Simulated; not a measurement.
# Which line is the isotropic one? ⁷Li in LiMnF₄

LiMnF₄, orthorhombic, space group Cmmm (No. 65). Each Mn ion has spin 2; the little of its spin density that sits at the other nuclei shifts their NMR lines. That density was computed with PBEsol (U = 3.9 eV on Mn), relaxed atoms and all moments parallel, and scaled down to the polarisation that a field gives above the ordering temperature, as S(S + 1)/(T − θ), with θ set to zero, which leaves the size of the shifts rough. The spread of the sidebands comes from the dipole fields of the ions. The spectra are drawn for 4.7 T (77.8 MHz) and 320 K, with lines of a set width; real ones are often much broader and then run together.

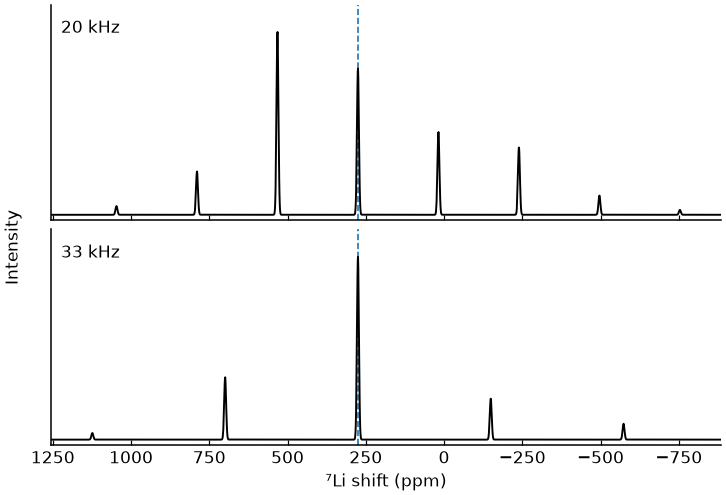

The isotropic line stands at 275 ppm (dashed) in both spectra. All others are sidebands, 257 ppm apart at 20 kHz and 424 ppm at 33 kHz, so they move when the rate changes and give themselves away. At 20 kHz a sideband is even stronger than the isotropic line. Orbital shifts and those from an anisotropic g aren't included. Quadrupolar couplings are left out too. The run says nothing on whether this crystal structure is the stable one.

Run time: 14 s on 4 threads of Arm Neoverse V1, shared host (SCF and fields at the nuclei, PBEsol+U, spin-polarised, LiMnF4, 12 atoms, k-mesh 4×5×5, cutoff 420 eV).
